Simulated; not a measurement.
# Y: reflectivity from infrared to ultraviolet

Y, hexagonal, space group P6₃/mmc (No. 194), a = 3.647 Å and c = 5.731 Å. The program computed the response with r²SCAN, for independent particles, on a mesh of 12 × 12 × 6 k-points. The carriers enter as a Drude term with a damping of 0.03 eV, which is set by hand. The field points across the optic axis.

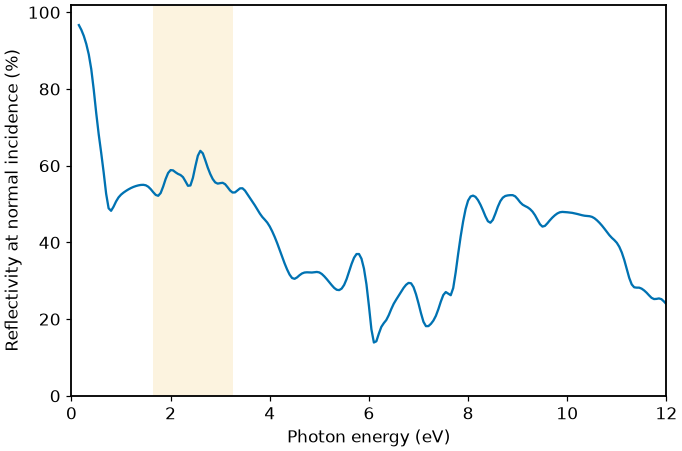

At 0.5 eV the metal reflects 74 % of the light. Within the visible range (shaded) the value runs between 52 and 64 %. The carriers alone would have a plasma energy of 3.2 eV; transitions between bands shape the curve as well.

Local fields are left out.

The run (SCF and optical response, r2SCAN, Y, 2 atoms, k-mesh 9×9×5, cutoff 500 eV, dense mesh 12×12×6) took 31 s on 4 threads of Intel Xeon Platinum 8488C (Sapphire Rapids), shared host.
